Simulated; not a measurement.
**Single-point calculation of Al₃P₂ (charge +1)**

- system: Al₃P₂, charge +1
- method: UKS PBE0-D4/def2-TZVP

The geometry comes from this level: PBE-D4/def2-SVP.

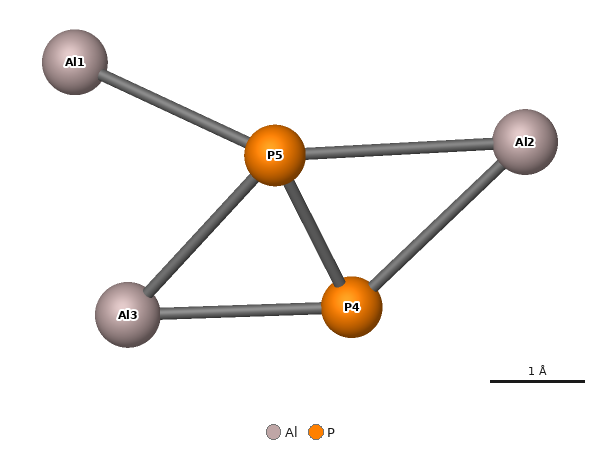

**Figure 1.** The structure (ball-and-stick view, seen at a tilt; atoms are numbered from 1 in the order of the input). Sticks mark near contacts.

**Input**
```yaml
crystal:
  periodic: [false, false, false]
  atoms:
    - {symbol: Al, position_ang: [-0.946687, 2.391497, -0.311923]}
    - {symbol: Al, position_ang: [2.566665, -1.164827, -0.291060]}
    - {symbol: Al, position_ang: [-2.021331, -0.102369, 0.253405]}
    - {symbol: P, position_ang: [-0.107694, -1.491246, -0.207779]}
    - {symbol: P, position_ang: [0.509048, 0.366944, 0.557358]}
basis:
  gaussian: {orbitals: def2-TZVP, initial_orbitals: start.molden}
total_charge: 1
magnetization: {spin_polarized: true, initial_magnetization: 0}
hamiltonian: {xc: pbe0, dispersion: d4}
scf: {omitted_lower_state_checks: [starts]}
output: {orbitals: {seedname: orbitals}}
```

Command:
```bash
dft run in.yaml --threads 4 --pin off --events-out ev --progress --plain --max-ram 4787MiB
```

**Output**
```
Functional definition: PBE0
  name "PBE0"
  cite "Adamo & Barone, J. Chem. Phys. 110, 6158 (1999) doi:10.1063/1.478522"
  cite "Perdew, Burke & Ernzerhof, Phys. Rev. Lett. 77, 3865 (1996) doi:10.1103/PhysRevLett.77.3865"
  parent pbe
  parameter a = 0.25
  parameter kappa = 0.804
  parameter beta = 0.06672455060314922
  exchange = (1 - a)*pbe_x(kappa = kappa, mu = beta*pi^2/3) + a*exact_x
  correlation = pbe_c(beta = beta)
these checks for a lower state are left out or cut short: starts
1401 factors; their error is unknown
mean field evaluation 1: about -38344.0032 eV, gradient 9.7e1 eV
mean field evaluation 2: about -38346.2720 eV, gradient 2.8e0 eV
mean field evaluation 4: about -38346.3787 eV, gradient 7.2e-2 eV
mean field evaluation 8: about -38346.3788 eV, gradient 2.0e-5 eV
mean field -38346.37878414 eV, -1409.2034282081 hartree, gradient 2.0e-5 eV, S^2 0.000000; 0 other end points of the search recorded, 0 dependent functions left out
reference -38346.37881377 eV, -1409.2034292970 hartree; 34, 34 occupied and 151, 151 virtual orbitals, 1401 factors
Total energy: -38346.62911787 eV, -1409.2126278031 hartree
Checks for a lower state left out: starts
```

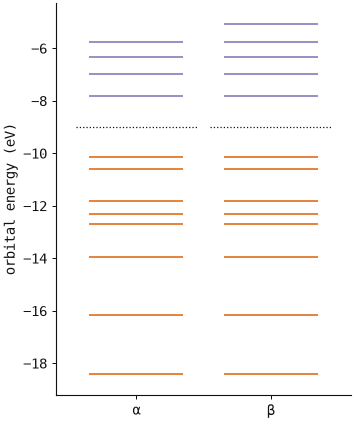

**Figure 2.** Orbital energies near the frontier for α and β spins; the dotted line parts filled from empty levels, and levels within 0.02 eV of each other stand side by side. α: highest filled −10.13 eV, lowest empty −7.83 eV, 2.30 eV apart; β: highest filled −10.13 eV, lowest empty −7.83 eV, 2.30 eV apart.

**Summary**

| quantity | value |
| --- | --- |
| outcome | converged |
| total energy | −38346.6291 eV |
| mean-field energy | −38346.3788 eV |
| dispersion energy | −0.2503 eV |
| SCF solution under orbital rotations | stable |
| HOMO | −10.13 eV |
| LUMO | −7.83 eV |
| hardware | 4 threads of Arm Neoverse V1, 23 GiB of memory available, shared host |
| wall time | 9 s (CPU time 35 s) |
| peak memory | 0.78 GiB |
